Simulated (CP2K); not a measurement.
**SiH3Cl (SMILES [SiH3]Cl): HF/aug-cc-pVDZ**

What is the energy change on altering one bond length of SiH3Cl at HF/aug-cc-pVDZ? 

The calculation is run with CP2K 2026.2.

2 further runs of the same task are left out: 2 that didn't finish.

**The experiment to reproduce.**

From NIST CCCBDB, for the gas: dipole moment 1.31 D.

The results are compared with them further down.

## Step 1: The molecule

SiH3Cl: 5 atoms, total charge 0, spin state singlet. SMILES: `[SiH3]Cl`. The shape is that of a PBE0-D4/def2-TZVP optimisation.

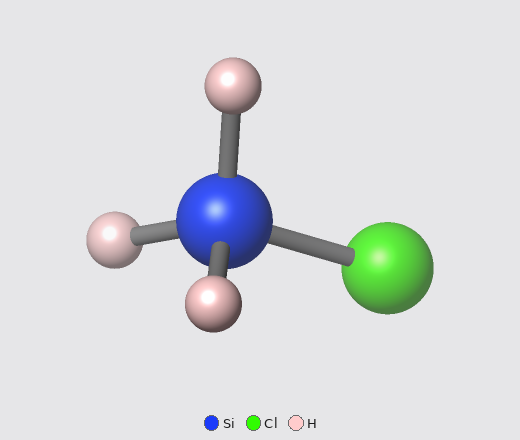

Viewed from a chosen angle; silicon blue, chlorine green, hydrogen pink.

## Step 2: A single-point energy at HF/aug-cc-pVDZ

molecule.xyz reads:

```xyz
5

Si    -0.112000     0.018600    -0.030900
Cl     1.838300    -0.513500     0.329900
H     -0.950900    -0.488300     1.079100
H     -0.534700    -0.585700    -1.314900
H     -0.190800     1.495400    -0.104700
```

gas.inp reads:

```
&GLOBAL
  PROJECT gas
  RUN_TYPE ENERGY
  PRINT_LEVEL MEDIUM
&END GLOBAL
&FORCE_EVAL
  METHOD QS
  &DFT
    BASIS_SET_FILE_NAME ./aug_cc_pvdz.basis
    POTENTIAL_FILE_NAME POTENTIAL
    &QS
      METHOD GAPW
      EPS_DEFAULT 1.0E-10
    &END QS
    # real-space grids
    &MGRID
      CUTOFF 280
      REL_CUTOFF 50
      NGRIDS 4
    &END MGRID
    &POISSON
      PERIODIC NONE
      POISSON_SOLVER MULTIPOLE
    &END POISSON
    # self-consistent field
    &SCF
      SCF_GUESS ATOMIC
      EPS_SCF 1.0E-07
      MAX_SCF 80
      ADDED_MOS 3
      &DIAGONALIZATION
        ALGORITHM STANDARD
      &END DIAGONALIZATION
      &MIXING
        METHOD DIRECT_P_MIXING
        ALPHA 0.4
      &END MIXING
    &END SCF
    &XC
      &XC_FUNCTIONAL NONE
      &END XC_FUNCTIONAL
      &HF
        FRACTION 1
        &SCREENING
          EPS_SCHWARZ 1.0E-10
        &END SCREENING
        &MEMORY
          MAX_MEMORY 1050
        &END MEMORY
      &END HF
    &END XC
    # extra output
    &PRINT
      &MOMENTS
        PERIODIC F
        REFERENCE COM
        MAX_MOMENT 1
      &END MOMENTS
      &MO ON
        ENERGIES T
        OCCUPATION_NUMBERS T
        NDIGITS 6
        &EACH
          QS_SCF 0
        &END EACH
        ADD_LAST NUMERIC
      &END MO
      &LOWDIN ON
      &END LOWDIN
      &HIRSHFELD OFF
      &END HIRSHFELD
    &END PRINT
  &END DFT
  &SUBSYS
    &CELL
      ABC 11.4 10.7 11
      PERIODIC NONE
    &END CELL
    &TOPOLOGY
      COORD_FILE_NAME molecule.xyz
      COORD_FILE_FORMAT XYZ
      &CENTER_COORDINATES
      &END CENTER_COORDINATES
    &END TOPOLOGY
    &KIND Si
      BASIS_SET aug-cc-pVDZ
      POTENTIAL ALL
      LEBEDEV_GRID 194
      RADIAL_GRID 100
    &END KIND
    &KIND Cl
      BASIS_SET aug-cc-pVDZ
      POTENTIAL ALL
      LEBEDEV_GRID 194
      RADIAL_GRID 100
    &END KIND
    &KIND H
      BASIS_SET aug-cc-pVDZ
      POTENTIAL ALL
      LEBEDEV_GRID 194
      RADIAL_GRID 100
    &END KIND
  &END SUBSYS
&END FORCE_EVAL
```

On the command line:

```
OMP_NUM_THREADS=1 cp2k.psmp -i gas.inp -o gas.out
```

Log:

```text
CP2K| version string:                                       CP2K version 2026.2
[...]
 GLOBAL| Method name                                                        CP2K
[...]
 GLOBAL| Run type                                                         ENERGY
[...]
 DFT| Spin restricted Kohn-Sham (RKS) calculation                            RKS
 DFT| Multiplicity                                                             1
[...]
 DFT| Charge                                                                   0
[...]
 QS| Method:                                                                GAPW
[...]
 QS| Density cutoff [a.u.]:                                                140.0
[...]
 QS| Relative density cutoff [a.u.]:                                        25.0
[...]
                             - Atoms:                                          5
[...]
                             - Spherical basis functions:                     81
[...]
 Number of electrons:                                                         34
[...]
     1 P_Mix/Diag. 0.40E+00    7.3     1.00715595      -750.3322213414 -7.50E+02
[...]
    18 DIIS/Diag.  0.14E-07    0.4     8.4833E-09      -750.2257084191 -2.27E-13
  *** SCF run converged in    18 steps ***
[...]
  Overlap energy of the core charge distribution:               0.00000011267290
  Self energy of the core charge distribution:               -328.73425551804496
  Core Hamiltonian energy:                                   -426.17040415473468
  Hartree energy:                                              79.50784056771349
  Exchange-correlation energy:                                  0.00000000000000
  Hartree-Fock Exchange energy:                               -49.03383392549813
[...]
                     Mulliken Population Analysis
 #  Atom  Element  Kind  Atomic population                           Net charge
       1     Si       1         13.262676                              0.737324
       2     Cl       2         17.530288                             -0.530288
       3     H        3          1.069282                             -0.069282
       4     H        3          1.069081                             -0.069081
       5     H        3          1.068672                             -0.068672
 # Total charge                             34.000000                 -0.000000
[...]
  Dipole moment [Debye]
    X= -0.1487342E+01 Y=  0.4104871E+00 Z= -0.2772355E+00  Total=      1.5676565
 ENERGY| Total FORCE_EVAL ( QS ) energy [hartree]           -750.225708419099760
[...]
```

Run time: 16 s. Hardware: 1 thread of Arm Neoverse V1, shared host; peak memory 0.67 GiB.

## Step 3: The distorted shape, same level

molecule.xyz reads:

```xyz
5

Si    -0.017442    -1.753530     0.057658
Cl     1.932858    -2.285630     0.418458
H     -0.856342    -2.260430     1.167658
H     -0.440142    -2.357830    -1.226342
H     -0.190800     1.495400    -0.104700
```

gas.inp reads:

```
&GLOBAL
    PROJECT gas
    RUN_TYPE ENERGY
    PRINT_LEVEL MEDIUM
&END GLOBAL

&FORCE_EVAL
    METHOD Quickstep
    &DFT
        BASIS_SET_FILE_NAME ./aug_cc_pvdz.basis
        POTENTIAL_FILE_NAME POTENTIAL
        &QS
            METHOD GAPW
            EPS_DEFAULT 1.0E-10
        &END QS
        &MGRID
            CUTOFF 280
            REL_CUTOFF 50
            NGRIDS 4
        &END MGRID
        &POISSON
            PERIODIC NONE
            POISSON_SOLVER MULTIPOLE
        &END POISSON
        &SCF
            SCF_GUESS ATOMIC
            EPS_SCF 1.0E-07
            MAX_SCF 100
            ADDED_MOS 10
            &DIAGONALIZATION
                ALGORITHM STANDARD
            &END DIAGONALIZATION
            &MIXING
                METHOD DIRECT_P_MIXING
                ALPHA 0.4
            &END MIXING
        &END SCF
        &XC
            &XC_FUNCTIONAL NONE
            &END XC_FUNCTIONAL
            &HF
                FRACTION 1
                &SCREENING
                    EPS_SCHWARZ 1.0E-10
                &END SCREENING
                &MEMORY
                    MAX_MEMORY 1050
                &END MEMORY
            &END HF
        &END XC
        &PRINT
            &MOMENTS
                PERIODIC F
                REFERENCE COM
                MAX_MOMENT 1
            &END MOMENTS
            &MO ON
                ENERGIES T
                OCCUPATION_NUMBERS T
                NDIGITS 6
                &EACH
                    QS_SCF 0
                &END EACH
                ADD_LAST NUMERIC
            &END MO
            &LOWDIN ON
            &END LOWDIN
            &HIRSHFELD OFF
            &END HIRSHFELD
        &END PRINT
    &END DFT
    &SUBSYS
        &CELL
            ABC 11.4 12.5 11
            PERIODIC NONE
        &END CELL
        &TOPOLOGY
            COORD_FILE_NAME molecule.xyz
            COORD_FILE_FORMAT XYZ
            &CENTER_COORDINATES
            &END CENTER_COORDINATES
        &END TOPOLOGY
        &KIND Si
            BASIS_SET aug-cc-pVDZ
            POTENTIAL ALL
            LEBEDEV_GRID 194
            RADIAL_GRID 100
        &END KIND
        &KIND Cl
            BASIS_SET aug-cc-pVDZ
            POTENTIAL ALL
            LEBEDEV_GRID 194
            RADIAL_GRID 100
        &END KIND
        &KIND H
            BASIS_SET aug-cc-pVDZ
            POTENTIAL ALL
            LEBEDEV_GRID 194
            RADIAL_GRID 100
        &END KIND
    &END SUBSYS
&END FORCE_EVAL
```

On the command line:

```
OMP_NUM_THREADS=1 cp2k.psmp -i gas.inp > gas.out 2>&1
```

Log:

```text
CP2K| version string:                                       CP2K version 2026.2
[...]
 GLOBAL| Method name                                                        CP2K
[...]
 GLOBAL| Run type                                                         ENERGY
[...]
 GENERATE| WARNING:: No connections detected for Hydrogen - Atom Nr:         5 !
 GENERATE|  Preliminary Number of Bonds generated:                             0
 GENERATE|  Achieved consistency in connectivity generation.
[...]
 DFT| Spin restricted Kohn-Sham (RKS) calculation                            RKS
 DFT| Multiplicity                                                             1
[...]
 DFT| Charge                                                                   0
[...]
 QS| Method:                                                                GAPW
[...]
 QS| Density cutoff [a.u.]:                                                140.0
[...]
 QS| Relative density cutoff [a.u.]:                                        25.0
[...]
                             - Atoms:                                          5
[...]
                             - Spherical basis functions:                     81
[...]
 Number of electrons:                                                         34
[...]
     1 P_Mix/Diag. 0.40E+00    7.4     0.98282512      -750.0457564324 -7.50E+02
[...]
    17 DIIS/Diag.  0.58E-07    0.5     0.00000008      -750.0297290372 -9.09E-13
  *** SCF run converged in    17 steps ***
[...]
  Overlap energy of the core charge distribution:               0.00000007735344
  Self energy of the core charge distribution:               -328.73425551804496
  Core Hamiltonian energy:                                   -426.52600822066307
  Hartree energy:                                              79.87241159732721
  Exchange-correlation energy:                                  0.00000000000000
  Hartree-Fock Exchange energy:                               -48.78049847426303
[...]
                     Mulliken Population Analysis
 #  Atom  Element  Kind  Atomic population                           Net charge
       1     Si       1         13.295073                              0.704927
       2     Cl       2         17.449423                             -0.449423
       3     H        3          1.017489                             -0.017489
       4     H        3          1.017291                             -0.017291
       5     H        3          1.220723                             -0.220723
 # Total charge                             34.000000                 -0.000000
[...]
  Dipole moment [Debye]
    X= -0.8028101E+00 Y= -0.3421818E+01 Z= -0.1088737E-02  Total=      3.5147319
 ENERGY| Total FORCE_EVAL ( QS ) energy [hartree]           -750.029729037185007
[...]
```

It took 16 s on 1 thread of Arm Neoverse V1, shared host; peak memory 0.74 GiB.

## Step 4: What came out

Level: HF/aug-cc-pVDZ.

| quantity | value |
| --- | --- |
| first shape: total energy | -750.22571 Eh |
| first shape: dipole moment | 1.57 D |
| first shape: HOMO energy | -12.28 eV |
| first shape: LUMO energy | 1.07 eV |
| first shape: HOMO–LUMO gap | 13.35 eV |
| distorted shape: total energy | -750.02973 Eh |
| distorted shape: dipole moment | 3.51 D |
| distorted shape: HOMO energy | -8.28 eV |
| distorted shape: LUMO energy | -1.32 eV |
| distorted shape: HOMO–LUMO gap | 6.96 eV |
| energy change with the Si1–H5 bond stretched from 1.481 to 3.258 Å | 5.333 eV |

In words: One bond (distorted shape) is far stretched, which a spin-restricted single reference describes badly; a broken-symmetry solution may lie lower. With the Si1–H5 bond stretched from 1.481 to 3.258 Å the energy rises by 5.33 eV (123 kcal/mol). The first shape isn't relaxed at this level, so the change isn't measured from a minimum. A restricted reference can't describe the breaking bond well at this length. The measured dipole moment is 1.31 D (NIST CCCBDB); the computed value is 0.26 D (20 %) too high.
